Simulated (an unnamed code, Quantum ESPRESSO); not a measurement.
## SrO (Fm-3m): Raman and infrared activity

Which lines does SrO (Fm-3m) show in Raman and infrared spectra?

Calculated with Quantum ESPRESSO 8.0 development, patched; DFT LDA, scalar-relativistic, plane waves, PseudoDojo norm-conserving pseudopotentials.

The database entry behind the starting cell differs from later determinations by our own check (about 0.5 % short), so it need not match the best structure at ambient conditions.

### Step 1. Starting point

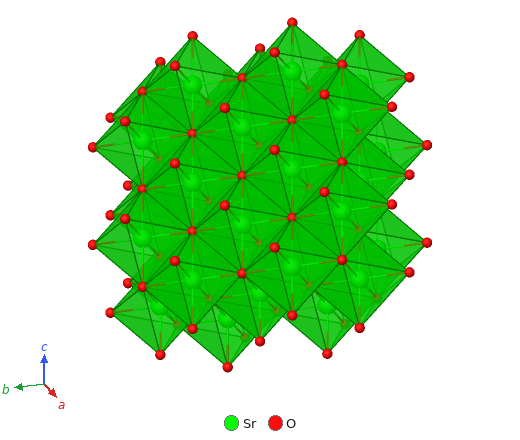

The cell as given, from a free direction (strontium green, oxygen red). 1×2×2 cells are drawn. This picture shows the conventional cell, with its axes. Some periodic images of atoms are drawn too.

### Step 2. A probe with smearing

A cheap run with smearing and empty bands tells whether the crystal has a gap, which decides between fixed occupations and smearing later on.

probe.in

```
 &control
    calculation='scf',
    prefix='x',
    outdir='./tmp',
    pseudo_dir='./pseudo',
    tprnfor=.true.,
    tstress=.true.,
    verbosity='high',
 /
 &system
    ibrav=0,
    nat=2,
    ntyp=2,
    ecutwfc=84.0,
    occupations='smearing',
    smearing='gaussian',
    degauss=0.01,
 /
 &electrons
    conv_thr=1.0d-07,
    mixing_beta=0.7,
    electron_maxstep=100,
 /
ATOMIC_SPECIES
 Sr     87.6200  Sr.upf
 O      15.9990  O.upf
CELL_PARAMETERS angstrom
    -2.566300000    0.000000000    2.566300000
     0.000000000    2.566300000    2.566300000
    -2.566300000    2.566300000    0.000000000
ATOMIC_POSITIONS crystal
 Sr     0.500000000   0.500000000   0.500000000
 O      0.000000000   0.000000000   0.000000000
K_POINTS automatic
 6 6 6 0 0 0
```

On the command line:

```sh
$ OMP_NUM_THREADS=1 mpirun -n 2 pw.x -nk 2 -in probe.in > probe.out
```

The program printed:

```text
[banners, grids, parts of the stress and lines that vanish by symmetry left out]
Program PWSCF v.8.0dev
     Message from routine setup:
     using ibrav=0 with symmetry is DISCOURAGED, use correct ibrav instead
[...]
kinetic-energy cutoff     =      84.0000  Ry
     charge density cutoff     =     336.0000  Ry
     scf convergence threshold =      1.0E-07
[...]
Exchange-correlation= SLA-PW-NOGX-NOGC
                           (   1   4   0   0   0   0   0)
[...]
48 Sym. Ops., with inversion, found
[...]
(     0          1          0      )
                  (     0          0          1      )
[...]
(  0.0000000  1.0000000  0.0000000 )
                  (  0.0000000  0.0000000  1.0000000 )
[...]
(     1          0         -1      )
                  (     0          0         -1      )
[...]
(  0.0000000 -1.0000000  0.0000000 )
[...]
(     0          1         -1      )
                  (     0          1          0      )
[...]
( -1.0000000  0.0000000  0.0000000 )
                  (  0.0000000  1.0000000  0.0000000 )
[...]
number of k points=    16  Gaussian smearing, width (Ry)=  0.0100
[...]
End of self-consistent calculation
[...]
the Fermi energy is     8.6801 ev
!    total energy              =    -101.81951969 Ry
[...]
convergence has been achieved in   9 iterations
[...]
atom    1 type  1   force =     0.00000000    0.00000000    0.00000000
     atom    2 type  2   force =     0.00000000    0.00000000    0.00000000
[...]
Total force =     0.000000     Total SCF correction =     0.000000
[...]
total   stress  (Ry/bohr**3)                   (kbar)     P=      -40.37
[...]
XML data file, charge density, pseudopotentials, collected wavefunctions

   JOB DONE.
```

The job ended after 5.3 s (2 MPI ranks of Intel Xeon Platinum 8375C at 2.90GHz (Ice Lake), shared host; 10 s of CPU time).

This step gave:

| Item | Value |
| --- | --- |
| volume per atom | 16.90 Å³ |
| pressure | -4.037 GPa |
| gap on the k-mesh | 3.163 eV |

A gap of 3.2 eV opens on this mesh, so the crystal is taken as an insulator; the start stands at -4.0 GPa.

### Step 3. Relaxing the cell and atoms

The relaxation runs at a cutoff a fifth above that of the response, since stress converges more slowly with the basis than frequencies do. Forces and stress are brought to rest with tight thresholds.

relax.in

```
 &control
    calculation='vc-relax',
    prefix='x',
    outdir='./tmp',
    pseudo_dir='./pseudo',
    tprnfor=.true.,
    tstress=.true.,
    forc_conv_thr=2.0d-05,
    etot_conv_thr=1.0d-07,
    nstep=40,
 /
 &system
    ibrav=0,
    nat=2,
    ntyp=2,
    ecutwfc=101,
    occupations='fixed',
    nbnd=10,
 /
 &electrons
    conv_thr=1.0d-11,
    mixing_beta=0.7,
    electron_maxstep=100,
 /
 &ions
 /
 &cell
    press_conv_thr=0.2,
 /
ATOMIC_SPECIES
 Sr     87.6200  Sr.upf
 O      15.9990  O.upf
CELL_PARAMETERS angstrom
    -2.566300000    0.000000000    2.566300000
     0.000000000    2.566300000    2.566300000
    -2.566300000    2.566300000    0.000000000
ATOMIC_POSITIONS crystal
 Sr     0.500000000   0.500000000   0.500000000
 O      0.000000000   0.000000000   0.000000000
K_POINTS automatic
 6 6 6 0 0 0
```

On the command line:

```sh
$ OMP_NUM_THREADS=1 mpirun -n 2 pw.x -nk 2 -in relax.in > relax.out
```

The program printed:

```text
[banners, grids, parts of the stress and lines that vanish by symmetry left out]
[banner, memory and clock lines left out]
Program PWSCF v.8.0dev

[...]
kinetic-energy cutoff     =     101.0000  Ry
     charge density cutoff     =     404.0000  Ry
     scf convergence threshold =      1.0E-11
[...]
energy convergence thresh.=      1.0E-07
     force convergence thresh. =      2.0E-05
     press convergence thresh. =      2.0E-01
     Exchange-correlation= SLA-PW-NOGX-NOGC
                           (   1   4   0   0   0   0   0)
[...]
48 Sym. Ops., with inversion, found
[...]
number of k points=    16
[...]
End of self-consistent calculation
[...]
highest occupied, lowest unoccupied level (ev):     7.6747   10.8375
!    total energy              =    -101.81954241 Ry
[...]
convergence has been achieved in  13 iterations
[...]
atom    1 type  1   force =     0.00000000    0.00000000    0.00000000
     atom    2 type  2   force =     0.00000000    0.00000000    0.00000000
     Total force =     0.000000     Total SCF correction =     0.000000
[...]
total   stress  (Ry/bohr**3)                   (kbar)     P=      -40.11
[...]
number of bfgs steps    =   0
[...]
CELL_PARAMETERS (angstrom)
[...]
ATOMIC_POSITIONS (crystal)
Sr               0.5000000000        0.5000000000        0.5000000000
O                0.0000000000        0.0000000000        0.0000000000
[...]
New effective cutoffs (rho, wfc):  406.29  102.39
[...]
End of self-consistent calculation
[...]
highest occupied, lowest unoccupied level (ev):     7.9059   11.0542
!    total energy              =    -101.82051917 Ry
[...]
convergence has been achieved in   8 iterations
[...]
atom    1 type  1   force =     0.00000000    0.00000000    0.00000000
     atom    2 type  2   force =    -0.00000000   -0.00000000   -0.00000000
     Total force =     0.000000     Total SCF correction =     0.000000
[...]
total   stress  (Ry/bohr**3)                   (kbar)     P=      -21.56
[...]
number of bfgs steps    =   1
[...]
CELL_PARAMETERS (angstrom)
[...]
ATOMIC_POSITIONS (crystal)
Sr               0.5000000000        0.5000000000        0.5000000000
O                0.0000000000       -0.0000000000        0.0000000000
[...]
New effective cutoffs (rho, wfc):  412.65  103.99
[...]
End of self-consistent calculation
[...]
highest occupied, lowest unoccupied level (ev):     8.1752   11.3047
!    total energy              =    -101.82087434 Ry
[...]
convergence has been achieved in  11 iterations
[...]
atom    1 type  1   force =     0.00000000    0.00000000    0.00000000
     atom    2 type  2   force =     0.00000000   -0.00000000    0.00000000
     Total force =     0.000000     Total SCF correction =     0.000000
[...]
total   stress  (Ry/bohr**3)                   (kbar)     P=        1.79
[...]
number of bfgs steps    =   2
[...]
CELL_PARAMETERS (angstrom)
[...]
ATOMIC_POSITIONS (crystal)
[...]
New effective cutoffs (rho, wfc):  412.17  103.87
[...]
End of self-consistent calculation
[...]
highest occupied, lowest unoccupied level (ev):     8.1545   11.2856
!    total energy              =    -101.82087660 Ry
[...]
convergence has been achieved in   6 iterations
[...]
atom    1 type  1   force =     0.00000000    0.00000000    0.00000000
     atom    2 type  2   force =    -0.00000000    0.00000000    0.00000000
     Total force =     0.000000     Total SCF correction =     0.000000
[...]
total   stress  (Ry/bohr**3)                   (kbar)     P=       -0.07
[...]
number of bfgs steps    =   3
[...]
small trust_radius: resetting bfgs history
[...]
CELL_PARAMETERS (angstrom)
[...]
ATOMIC_POSITIONS (crystal)
[...]
New effective cutoffs (rho, wfc):  412.18  103.87
[...]
End of self-consistent calculation
[...]
highest occupied, lowest unoccupied level (ev):     8.1549   11.2860
!    total energy              =    -101.82087660 Ry
[...]
convergence has been achieved in   4 iterations
[...]
atom    1 type  1   force =    -0.00000000   -0.00000000    0.00000000
     atom    2 type  2   force =     0.00000000    0.00000000   -0.00000000
     Total force =     0.000000     Total SCF correction =     0.000000
[...]
total   stress  (Ry/bohr**3)                   (kbar)     P=       -0.03
[...]
bfgs converged in   5 scf cycles and   4 bfgs steps
[...]
End of BFGS Geometry Optimization
     Final enthalpy           =    -101.8208766037 Ry
     File ./tmp/x.bfgs deleted, as requested
[...]
CELL_PARAMETERS (angstrom)
[...]
ATOMIC_POSITIONS (crystal)
Sr               0.5000000000        0.5000000000        0.5000000000
O                0.0000000000       -0.0000000000       -0.0000000000
[...]
Final scf calculation at the relaxed structure.
[...]
kinetic-energy cutoff     =     101.0000  Ry
     charge density cutoff     =     404.0000  Ry
     scf convergence threshold =      1.0E-13
[...]
press convergence thresh. =      2.0E-01
     Exchange-correlation= SLA-PW-NOGX-NOGC
                           (   1   4   0   0   0   0   0)
[...]
48 Sym. Ops., with inversion, found
[...]
number of k points=    16
[...]
End of self-consistent calculation
[...]
highest occupied, lowest unoccupied level (ev):     8.1549   11.2860
!    total energy              =    -101.82087477 Ry
[...]
convergence has been achieved in  17 iterations
[...]
atom    1 type  1   force =    -0.00000000   -0.00000000    0.00000000
     atom    2 type  2   force =    -0.00000000   -0.00000000    0.00000000
     Total force =     0.000000     Total SCF correction =     0.000000
[...]
total   stress  (Ry/bohr**3)                   (kbar)     P=       -0.02
[...]
XML data file, charge density, pseudopotentials, collected wavefunctions
```

It took 29 s on 2 MPI ranks; 57 s of CPU time.

Step by step:

```csv
step,energy less that of the first step (eV),largest force (eV/Å),pressure (GPa),volume (Å³)
1,0.0000,0.0000,-4.01,33.80
2,-0.0133,0.0000,-2.16,33.12
3,-0.0181,0.0000,0.18,32.35
4,-0.0182,0.0000,-0.01,32.41
5,-0.0182,0.0000,0.00,32.41
6,-0.0181,0.0000,0.00,32.41
```

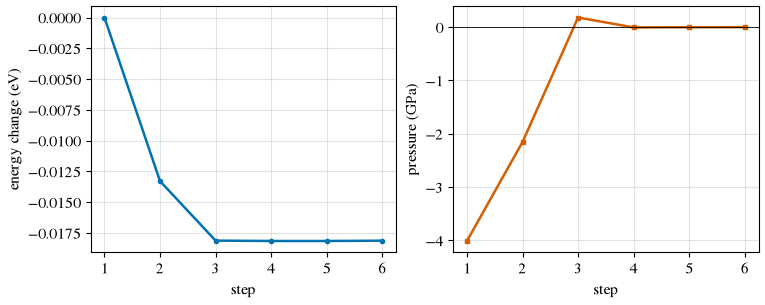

Energy and pressure along the relaxation.

```csv
"conventional cell, symmetrised",before,after,change
a (Å),5.133,5.061,-1.4 %
b (Å),5.133,5.061,-1.4 %
c (Å),5.133,5.061,-1.4 %
volume (Å³/atom),16.90,16.20,-4.1 %
```

Final coordinates:

```xyz
2
Lattice="-2.5305 0.0000 2.5305 0.0000 2.5305 2.5305 -2.5305 2.5305 0.0000" Properties=species:S:1:pos:R:3 pbc="T T T"
Sr   -2.5305    2.5305    2.5305
O     0.0000    0.0000    0.0000
```

The last row of the table of steps is pw.x's closing run on a basis chosen anew for the final cell, so its energy can jump.

Numbers from this step:

| Property | Result |
| --- | --- |
| volume per atom | 16.20 Å³ |
| pressure | -0.002 GPa |
| gap on the k-mesh | 3.131 eV |

The volume changes by -4.1 % from the cell with which this run began.

### Step 4. Ground state

Perturbation theory inherits every error of the wavefunctions, so the threshold is set near the limit of the arithmetic. With a gap, occupations are fixed, which also allows the response to an electric field.

scf.in

```
 &control
    calculation='scf',
    prefix='x',
    outdir='./tmp',
    pseudo_dir='./pseudo',
    tprnfor=.true.,
    tstress=.true.,
 /
 &system
    ibrav=0,
    nat=2,
    ntyp=2,
    ecutwfc=84.0,
    occupations='fixed',
    nbnd=10,
 /
 &electrons
    conv_thr=1.0d-12,
    mixing_beta=0.7,
    electron_maxstep=100,
 /
ATOMIC_SPECIES
 Sr     87.6200  Sr.upf
 O      15.9990  O.upf
CELL_PARAMETERS angstrom
    -2.530523794    0.000000000    2.530523794
     0.000000000    2.530523794    2.530523794
    -2.530523794    2.530523794    0.000000000
ATOMIC_POSITIONS crystal
 Sr     0.500000000   0.500000000   0.500000000
 O      0.000000000   0.000000000   0.000000000
K_POINTS automatic
 8 8 8 0 0 0
```

On the command line:

```sh
$ OMP_NUM_THREADS=1 mpirun -n 2 pw.x -nk 2 -in scf.in > scf.out
```

The program printed:

```text
[banners, grids, parts of the stress and lines that vanish by symmetry left out]
[banner, memory and clock lines left out]
Program PWSCF v.8.0dev

[...]
kinetic-energy cutoff     =      84.0000  Ry
     charge density cutoff     =     336.0000  Ry
     scf convergence threshold =      1.0E-12
[...]
Exchange-correlation= SLA-PW-NOGX-NOGC
                           (   1   4   0   0   0   0   0)
[...]
48 Sym. Ops., with inversion, found
[...]
number of k points=    29
[...]
End of self-consistent calculation
[...]
highest occupied, lowest unoccupied level (ev):     8.1546   11.2860
!    total energy              =    -101.82086262 Ry
[...]
convergence has been achieved in  15 iterations
[...]
atom    1 type  1   force =     0.00000000    0.00000000    0.00000000
     atom    2 type  2   force =     0.00000000    0.00000000    0.00000000
     Total force =     0.000000     Total SCF correction =     0.000000
[...]
total   stress  (Ry/bohr**3)                   (kbar)     P=       -0.29
[...]
XML data file, charge density, pseudopotentials, collected wavefunctions
```

Run time: 8.6 s. Hardware: 2 MPI ranks.

This step gave:

```
pressure : -0.02900 GPa
```

The cell stands at -0.029 GPa, close enough for phonons.

[end of part 1 of 3]

[Host names and launcher messages were left out of these logs when they were recorded.]

[Logs are printed without paths, hosts, clocks, repeated set-up lines and the standing remarks that a program may print on its own settings, such as how far it seeks lower states.]

[Hosts, paths, dates, database ids (printed as entryN), source tags and the programs' standing remarks are cut or masked in the printed files.]
